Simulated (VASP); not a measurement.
**NO on the (1 1 0) face of CdTe**

Aim: how strongly NO binds to the (1 1 0) face of CdTe, and how it shifts the vacuum level. The molecule starts over a top site, flat. The start is a cell from a database of measured crystal structures.

Method: PBE with D3(BJ); plane waves and PAW (Cd, Te), in the first sound run; inputs show where later runs differ, in VASP 6.6.1.

The database entry behind the starting cell differs from later determinations by our own check (an axis about 1.1 % short against later determinations), so it need not match the best structure at ambient conditions.

### 1. The starting structure

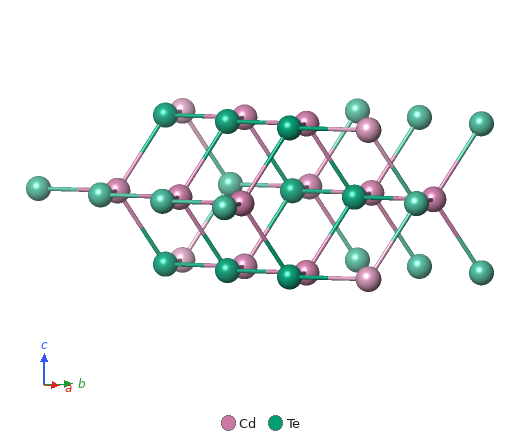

Start, viewed from the side, with the c axis up; cadmium pink, tellurium teal. Some periodic images of atoms are drawn too.

The cell holds 12 atoms: 6 Cd and 6 Te. Its edges and angles: a = 9.065 Å, b = 6.410 Å, c = 22.533 Å, α = 90.0°, β = 90.0°, γ = 90.0°. It derives from CdTe. the (1 1 0) slab of CdTe, cut from the database cell. Vacuum lies along c.

### 2. Surface relaxation

The free atoms relax, while those held by selective dynamics keep their cut positions.

Input file INCAR:

```
SYSTEM = CdTe
PREC = Normal
ENCUT = 400
EDIFF = 1E-05
NELM = 120
ISMEAR = 0
SIGMA = 0.05
LREAL = Auto
ALGO = Fast
GGA = PE
IVDW = 12
NBANDS = 66
LORBIT = 11
LWAVE = .FALSE.
LCHARG = .FALSE.
NCORE = 4
IBRION = 2
NSW = 40
ISIF = 2
EDIFFG = -0.03
POTIM = 0.4
MAXMIX = 40
IDIPOL = 3
LDIPOL = .TRUE.
DIPOL = 0.5 0.5 0.433
```

Input file POSCAR:

```
CdTe
1.0
    9.0651089348      0.0000000000      0.0000000000
    0.0000000000      6.4100000000      0.0000000000
    0.0000000000      0.0000000000     22.5325544674
Cd Te
6 6
Selective dynamics
Direct
    0.2500000000      0.5000000000      0.3328517400  F F F
    0.7500000000      0.5000000000      0.3328517400  F F F
    0.5000000000      0.0000000000      0.4334296500  T T T
    0.0000000000      0.0000000000      0.4334296500  T T T
    0.7500000000      0.5000000000      0.5340075600  T T T
    0.2500000000      0.5000000000      0.5340075600  T T T
    0.5000000000      0.2500000000      0.3328517400  F F F
    0.0000000000      0.2500000000      0.3328517400  F F F
    0.7500000000      0.7500000000      0.4334296500  T T T
    0.2500000000      0.7500000000      0.4334296500  T T T
    0.0000000000      0.2500000000      0.5340075600  T T T
    0.5000000000      0.2500000000      0.5340075600  T T T
```

Input file KPOINTS:

```
Automatic mesh
0
Gamma
2 3 1
0 0 0
```

The projector-augmented-wave data sets are Cd and Te (PBE family, release 64).

Command:

```console
$ mpirun -np 4 vasp_std
```

Log:

```text
[banner, memory and clock lines left out]
running    4 mpi-ranks, on    1 nodes
 distrk:  each k-point on    4 cores,    1 groups
 distr:  one band on    4 cores,    1 groups

 POSCAR found type information on POSCAR CdTe
 POSCAR found :  2 types and      12 ions
 LDA part: xc-table for (Slater+PW92), standard interpolation
 POSCAR, INCAR and KPOINTS ok, starting setup
 FFT: planning ... GRIDC
 FFT: planning ... GRID_SOFT
 FFT: planning ... GRID
 WAVECAR not read
 entering main loop
       N       E                     dE             d eps       ncg     rms          rms(c)
DAV:   1     0.812423609037E+03    0.81242E+03   -0.32546E+04   528   0.985E+02
DAV:   2     0.540062591777E+02   -0.75842E+03   -0.73453E+03   690   0.253E+02
DAV:   3    -0.255167463154E+02   -0.79523E+02   -0.79047E+02   582   0.907E+01
DAV:   4    -0.278099558793E+02   -0.22932E+01   -0.22885E+01   632   0.152E+01
DAV:   5    -0.278660542041E+02   -0.56098E-01   -0.56088E-01   638   0.241E+00    0.137E+01
RMM:   6    -0.255395170557E+02    0.23265E+01   -0.44063E+00   528   0.686E+00    0.106E+01
RMM:   7    -0.252988888332E+02    0.24063E+00   -0.29059E+00   528   0.390E+00    0.245E+00
RMM:   8    -0.252647622295E+02    0.34127E-01   -0.17047E-01   528   0.139E+00    0.124E+00
RMM:   9    -0.252625540592E+02    0.22082E-02   -0.57795E-02   528   0.664E-01    0.557E-01
RMM:  10    -0.252643589295E+02   -0.18049E-02   -0.69393E-03   538   0.364E-01    0.159E-01
RMM:  11    -0.252661940141E+02   -0.18351E-02   -0.21943E-03   545   0.133E-01    0.735E-02
RMM:  12    -0.252668334802E+02   -0.63947E-03   -0.62479E-04   556   0.835E-02    0.568E-02
RMM:  13    -0.252670940108E+02   -0.26053E-03   -0.15544E-04   412   0.320E-02    0.542E-02
RMM:  14    -0.252674746248E+02   -0.38061E-03   -0.10647E-04   397   0.321E-02    0.141E-02
RMM:  15    -0.252674808642E+02   -0.62394E-05   -0.10851E-05   325   0.987E-03
   1 F= -.28038204E+02 E0= -.28038204E+02  d E =-.280382E+02
 curvature:   0.00 expect dE= 0.000E+00 dE for cont linesearch  0.000E+00
 trial: gam= 0.00000 g(F)=  0.168E+00 g(S)=  0.000E+00 ort = 0.000E+00 (trialstep = 0.100E+01)
 search vector abs. value=  0.168E+00
 bond charge predicted
       N       E                     dE             d eps       ncg     rms          rms(c)
DAV:   1    -0.254093997124E+02   -0.14193E+00   -0.23021E+01   536   0.175E+01    0.908E-01
RMM:   2    -0.254268550841E+02   -0.17455E-01   -0.20999E-01   528   0.176E+00    0.291E-01
RMM:   3    -0.254294644454E+02   -0.26094E-02   -0.28763E-02   529   0.684E-01    0.253E-01
RMM:   4    -0.254297887914E+02   -0.32435E-03   -0.53973E-03   531   0.284E-01    0.186E-01
RMM:   5    -0.254300139226E+02   -0.22513E-03   -0.17936E-03   547   0.151E-01    0.741E-02
RMM:   6    -0.254300156311E+02   -0.17085E-05   -0.35068E-04   523   0.603E-02    0.330E-02
RMM:   7    -0.254300716504E+02   -0.56019E-04   -0.10870E-04   438   0.320E-02    0.139E-02
RMM:   8    -0.254300941866E+02   -0.22536E-04   -0.20799E-05   345   0.148E-02    0.572E-03
RMM:   9    -0.254300992080E+02   -0.50214E-05   -0.55171E-06   300   0.795E-03
   2 F= -.28194046E+02 E0= -.28194046E+02  d E =-.155842E+00
[... from here on, the cycles between the ionic steps are left out ...]
   3 F= -.28515779E+02 E0= -.28515779E+02  d E =-.477576E+00
   4 F= -.28604660E+02 E0= -.28604660E+02  d E =-.566456E+00
   5 F= -.28643349E+02 E0= -.28643349E+02  d E =-.605145E+00
   6 F= -.28818092E+02 E0= -.28818092E+02  d E =-.174743E+00
   7 F= -.29114998E+02 E0= -.29114998E+02  d E =-.471649E+00
   8 F= -.29121978E+02 E0= -.29121978E+02  d E =-.478629E+00
   9 F= -.29243222E+02 E0= -.29243222E+02  d E =-.121244E+00
  10 F= -.29265164E+02 E0= -.29265164E+02  d E =-.143186E+00
  11 F= -.29265272E+02 E0= -.29265272E+02  d E =-.143293E+00
  12 F= -.29272363E+02 E0= -.29272363E+02  d E =-.709112E-02
  13 F= -.29281791E+02 E0= -.29281791E+02  d E =-.165199E-01
  14 F= -.29285447E+02 E0= -.29285447E+02  d E =-.201752E-01
  15 F= -.29286461E+02 E0= -.29286461E+02  d E =-.211897E-01
  16 F= -.29293745E+02 E0= -.29293745E+02  d E =-.728327E-02
  17 F= -.29305303E+02 E0= -.29305303E+02  d E =-.188412E-01
  18 F= -.29305506E+02 E0= -.29305506E+02  d E =-.190446E-01
  19 F= -.29311309E+02 E0= -.29311309E+02  d E =-.580304E-02
  20 F= -.29315522E+02 E0= -.29315522E+02  d E =-.100159E-01
  21 F= -.29322175E+02 E0= -.29322175E+02  d E =-.665368E-02
  22 F= -.29324461E+02 E0= -.29324461E+02  d E =-.893969E-02
  23 F= -.29324527E+02 E0= -.29324527E+02  d E =-.900510E-02
  24 F= -.29326313E+02 E0= -.29326313E+02  d E =-.178588E-02
  25 F= -.29326864E+02 E0= -.29326864E+02  d E =-.233668E-02
  26 F= -.29327054E+02 E0= -.29327054E+02  d E =-.252757E-02
  27 F= -.29328129E+02 E0= -.29328129E+02  d E =-.107509E-02
  28 F= -.29328613E+02 E0= -.29328613E+02  d E =-.155833E-02
  29 F= -.29329837E+02 E0= -.29329837E+02  d E =-.122421E-02
 ZBRENT: can't locate minimum, use default step
 trial-energy change:   -0.001224  1 .order   -0.001182   -0.001318   -0.001045
 step:  10.3727(harm= 12.5531)  dis= 0.02410  next Energy=   -29.331802 (dE=-0.319E-02)
 bond charge predicted
       N       E                     dE             d eps       ncg     rms          rms(c)
DAV:   1    -0.265704669834E+02    0.24319E-02   -0.14596E+01   528   0.134E+01    0.442E-01
RMM:   2    -0.265766848885E+02   -0.62179E-02   -0.67775E-02   528   0.110E+00    0.230E-01
RMM:   3    -0.265778477390E+02   -0.11629E-02   -0.10978E-02   533   0.428E-01    0.157E-01
RMM:   4    -0.265782114265E+02   -0.36369E-03   -0.23393E-03   554   0.189E-01    0.215E-01
RMM:   5    -0.265782318108E+02   -0.20384E-04   -0.45964E-04   548   0.839E-02    0.206E-01
RMM:   6    -0.265781832753E+02    0.48535E-04   -0.13310E-04   501   0.438E-02    0.159E-01
RMM:   7    -0.265781664609E+02    0.16814E-04   -0.74528E-05   457   0.319E-02    0.114E-01
RMM:   8    -0.265781829544E+02   -0.16493E-04   -0.38969E-05   403   0.221E-02    0.784E-02
RMM:   9    -0.265781905077E+02   -0.75533E-05   -0.99549E-06   312   0.112E-02
  30 F= -.29331485E+02 E0= -.29331485E+02  d E =-.287250E-02
 curvature:  -9.27 expect dE=-0.770E-03 dE for cont linesearch -0.982E-04
 trial: gam= 0.00000 g(F)=  0.831E-04 g(S)=  0.000E+00 ort = 0.914E-04 (trialstep = 0.415E+01)
 search vector abs. value=  0.831E-04
 reached required accuracy - stopping structural energy minimisation
```

The job ended after 8.9 min (4 MPI ranks of AMD EPYC 7R43, shared host; peak memory 0.99 GiB; 35 min of CPU time).

The logs omit lines about the potential files and the build; timing stands in the text.

From OUTCAR (step 2):

```text
ion  position               nearest neighbor table
   1  0.250  0.500  0.333-   7 2.78   8 2.78  10 2.78
   2  0.750  0.500  0.333-   7 2.78   8 2.78   9 2.78
   3  0.500  0.000  0.433-   9 2.78  10 2.78   7 2.78  12 2.78
   4  0.000  0.000  0.433-   9 2.78  10 2.78   8 2.78  11 2.78
   5  0.750  0.500  0.534-  11 2.78  12 2.78   9 2.78
   6  0.250  0.500  0.534-  11 2.78  12 2.78  10 2.78
   7  0.500  0.250  0.333-   1 2.78   2 2.78   3 2.78
   8  0.000  0.250  0.333-   1 2.78   2 2.78   4 2.78
   9  0.750  0.750  0.433-   3 2.78   4 2.78   2 2.78   5 2.78
  10  0.250  0.750  0.433-   3 2.78   4 2.78   1 2.78   6 2.78
  11  0.000  0.250  0.534-   5 2.78   6 2.78   4 2.78
  12  0.500  0.250  0.534-   5 2.78   6 2.78   3 2.78

  LATTYP: Found a simple orthorhombic cell.
 ALAT       =     6.4100000000
 B/A-ratio  =     1.4142135624
 C/A-ratio  =     3.5152191057

 Subroutine GETGRP returns: Found  4 space group operations
 (whereof  2 operations were pure point group operations)

The static configuration has the point symmetry C_1h.
 The point group associated with its full space group is C_2v.

 Found      4 irreducible k-points:

   k-points           NKPTS =      4   k-points in BZ     NKDIM =      4   number of bands    NBANDS=     66

   dimension x,y,z NGX =    48 NGY =   32 NGZ =  112
   dimension x,y,z NGXF=    96 NGYF=   64 NGZF=  224

   ENCUT  =  400.0 eV  29.40 Ry    5.42 a.u.  14.78 10.45 36.74*2*pi/ulx,y,z

   NELECT =     108.0000    total number of electrons

 k-points in reciprocal lattice and weights: Automatic mesh
   0.00000000  0.00000000  0.00000000       0.167
   0.50000000  0.00000000  0.00000000       0.167
   0.00000000  0.33333333  0.00000000       0.333
   0.50000000  0.33333333  0.00000000       0.333

 Edisp (eV)   -2.75693

 dipolmoment           0.000000      0.000000      0.115099 electrons x Angstroem

 average (electrostatic) potential at core
       1 -44.2294       2 -44.2294       3 -44.0394       4 -44.0394       5 -44.1613
       6 -44.1613       7 -96.0675       8 -96.0675       9 -96.4551      10 -96.4551
      11 -96.1700      12 -96.1700

 E-fermi :  -2.3948

 k-point     1 :       0.0000    0.0000    0.0000
  band No.  band energies     occupation
    ...
     50      -3.5087      2.00000
     51      -3.3164      2.00000
     52      -3.3066      2.00000
     53      -3.2407      2.00000
     54      -2.6563      2.00000
     55      -1.4986      0.00000
     56      -0.9370      0.00000
     57      -0.3850      0.00000
     58      -0.2919      0.00000
     59       0.1404      0.00000
    ...

 k-point     2 :       0.5000    0.0000    0.0000
  band No.  band energies     occupation
    ...
     50      -3.9639      2.00000
     51      -3.4617      2.00000
     52      -3.4617      2.00000
     53      -3.3222      2.00000
     54      -3.3222      2.00000
     55      -0.8189      0.00000
     56      -0.8189      0.00000
     57      -0.0611      0.00000
     58      -0.0611      0.00000
     59       0.3603      0.00000
    ...

 k-point     3 :       0.0000    0.3333    0.0000
  band No.  band energies     occupation
    ...
     50      -3.4563      2.00000
     51      -3.2970      2.00000
     52      -3.2392      2.00000
     53      -3.2211      2.00000
     54      -3.0611      2.00000
     55      -1.1314      0.00000
     56      -0.9670      0.00000
     57      -0.4094      0.00000
     58      -0.1583      0.00000
     59       0.1263      0.00000
    ...

 Edisp (eV)   -2.75329

  Total      -0.08846    -2.21010    -0.68083     0.00000     0.34421     0.00000
  in kB      -0.10825    -2.70446    -0.83311     0.00000     0.42120     0.00000
  external pressure =       -1.22 kB  Pullay stress =        0.00 kB

  energy-cutoff  :      400.00
  volume of cell :     1309.31
      direct lattice vectors                 reciprocal lattice vectors
     9.065108935  0.000000000  0.000000000     0.110313070  0.000000000  0.000000000
     0.000000000  6.410000000  0.000000000     0.000000000  0.156006240  0.000000000
     0.000000000  0.000000000 22.532554467     0.000000000  0.000000000  0.044380232

 POSITION                                       TOTAL-FORCE (eV/Angst)
 -----------------------------------------------------------------------------------
      2.26628      3.20500      7.50000        -0.000000     -0.186658      0.559704
      6.79883      3.20500      7.50000        -0.000000     -0.186658      0.559704
      4.53255      0.39454     10.07533         0.000000     -0.000100     -0.012178
      0.00000      0.39454     10.07533        -0.000000     -0.000100     -0.012178
      6.79883      3.08047     11.50261        -0.000000      0.014487      0.006625
      2.26628      3.08047     11.50261        -0.000000      0.014487      0.006625
      4.53255      1.60250      7.50000        -0.000000      0.151624     -0.575421
      0.00000      1.60250      7.50000        -0.000000      0.151624     -0.575421
      6.79883      5.12814      9.61107        -0.000000      0.001290      0.004658
      2.26628      5.12814      9.61107        -0.000000      0.001290      0.004658
      0.00000      1.78130     12.49105        -0.000000      0.019357      0.016611
      4.53255      1.78130     12.49105        -0.000000      0.019357      0.016611
 -----------------------------------------------------------------------------------
    total drift:                               -0.000000     -0.039259      0.029785

  FREE ENERGIE OF THE ION-ELECTRON SYSTEM (eV)
  ---------------------------------------------------
  free  energy   TOTEN  =       -29.3314852183 eV

  energy  without entropy=      -29.3314852183  energy(sigma->0) =      -29.33148522

 reached required accuracy - stopping structural energy minimisation

 vacuum level on the upper side and lower side of the slab         2.444         2.077

 total charge
# of ion       s       p       d       tot
------------------------------------------
    1        0.501   0.249   9.530  10.280
    2        0.501   0.249   9.530  10.280
    3        0.470   0.306   9.525  10.301
    4        0.470   0.306   9.525  10.301
    5        0.503   0.264   9.524  10.290
    6        0.503   0.264   9.524  10.290
    7        1.367   2.015   0.017   3.399
    8        1.367   2.015   0.017   3.399
    9        1.356   2.037   0.020   3.413
   10        1.356   2.037   0.020   3.413
   11        1.372   2.002   0.018   3.392
   12        1.372   2.002   0.018   3.392
--------------------------------------------------
tot         11.137  13.743  57.269  82.150

[... 1 further part left out ...]
```

The gap is read on the k-mesh alone, so it is an upper bound where the band edges lie off the mesh. The run keeps the 2 symmetry operations of its start, so it cannot find a distortion of lower symmetry.

The steps of the relaxation (22 of 30):

| step | energy less that of the first step (eV) | largest force (eV/Å) |
| --- | --- | --- |
| 1 | 0.0000 | 1.0871 |
| 2 | -0.1558 | 0.9135 |
| 4 | -0.5665 | 1.1791 |
| 5 | -0.6051 | 1.0386 |
| 7 | -1.0768 | 0.8643 |
| 8 | -1.0838 | 0.8208 |
| 9 | -1.2050 | 0.3518 |
| 11 | -1.2271 | 0.1520 |
| 12 | -1.2342 | 0.1269 |
| 13 | -1.2436 | 0.1021 |
| 15 | -1.2483 | 0.1583 |
| 16 | -1.2555 | 0.1347 |
| 18 | -1.2673 | 0.1784 |
| 19 | -1.2731 | 0.1407 |
| 20 | -1.2773 | 0.1296 |
| 22 | -1.2863 | 0.0677 |
| 23 | -1.2863 | 0.0644 |
| 24 | -1.2881 | 0.0401 |
| 26 | -1.2889 | 0.0748 |
| 27 | -1.2899 | 0.0485 |
| 29 | -1.2916 | 0.0428 |
| 30 | -1.2933 | 0.0255 |

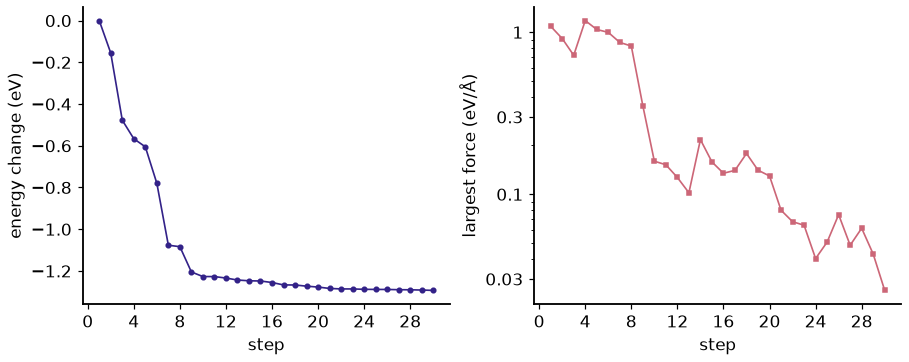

Energy and largest force along the relaxation.

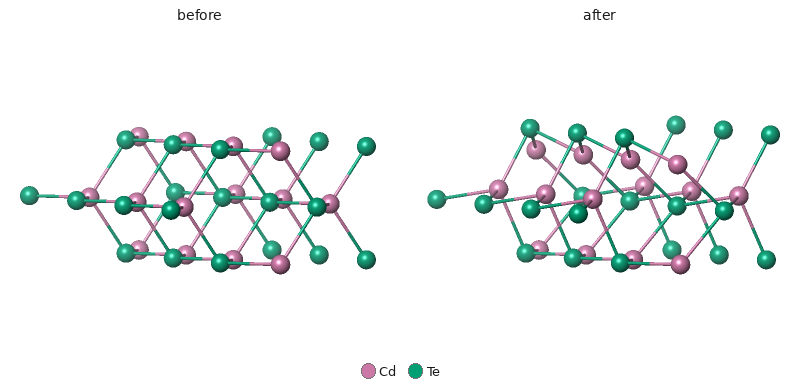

Before and after, at one scale.

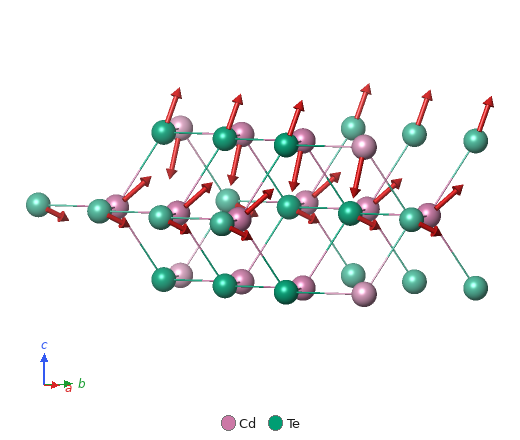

Displacements in the relaxation, exaggerated; the longest in the cell stands for 0.54 Å. Some periodic images of atoms are drawn too.

The atoms that moved most (Å):

| atom | dx | dy | dz | length |
| --- | --- | --- | --- | --- |
| Cd6 | 0.000 | -0.125 | -0.530 | 0.544 |
| Cd5 | 0.000 | -0.125 | -0.530 | 0.544 |
| Cd4 | 0.000 | 0.395 | 0.309 | 0.501 |
| Cd3 | 0.000 | 0.395 | 0.309 | 0.501 |
| Te11 | 0.000 | 0.179 | 0.458 | 0.492 |
| Te12 | 0.000 | 0.179 | 0.458 | 0.492 |
| Te9 | 0.000 | 0.321 | -0.155 | 0.356 |
| Te10 | 0.000 | 0.321 | -0.155 | 0.356 |

Final coordinates:

```
Cd Te
1.0
     9.06511    0.00000    0.00000
     0.00000    6.41000    0.00000
     0.00000    0.00000   22.53255
Cd Te
6 6
Direct
  0.25000 0.50000 0.33285
  0.75000 0.50000 0.33285
  0.50000 0.06155 0.44715
  0.00000 0.06155 0.44715
  0.75000 0.48057 0.51049
  0.25000 0.48057 0.51049
  0.50000 0.25000 0.33285
  0.00000 0.25000 0.33285
  0.75000 0.80002 0.42654
  0.25000 0.80002 0.42654
  0.00000 0.27789 0.55436
  0.50000 0.27789 0.55436
```

A gap read on the k-mesh alone can miss the band edges.

Numbers from this step:

| Item | Value |
| --- | --- |
| electronic cycles | 280 |
| electrons | 108 |
| free energy (TOTEN) | -29.33 eV |
| Fermi energy | -2.395 eV |
| metallic | no |
| dipole moment | 0, 0, 0.1151 e·Å |
| gap on the k-mesh | 1.158 eV |
| least direct gap on the k-mesh | 1.158 eV |

The run ended after 30 ionic steps, 1.293 eV below its first step, once the forces on the free atoms met EDIFFG = -0.03.

VASP counts the dipole in electrons times Å, so a positive number points the physical dipole along −c.

(Continued in part 2 of 9.)

[Lines on the potential files, build, host, timing and source positions are cut from VASP's logs without a mark.]

[Logs are printed without paths, hosts, clocks, repeated set-up lines and the standing remarks that a program may print on its own settings, such as how far it seeks lower states.]

[Hosts, paths, dates, database ids (printed as entryN), source tags and the programs' standing remarks are cut or masked in the printed files.]

[Runs that stopped without an error message from VASP are left out.]

[In band tables of VASP the shares of atoms and orbitals are scaled to a sum of 1 inside the atoms' spheres.]
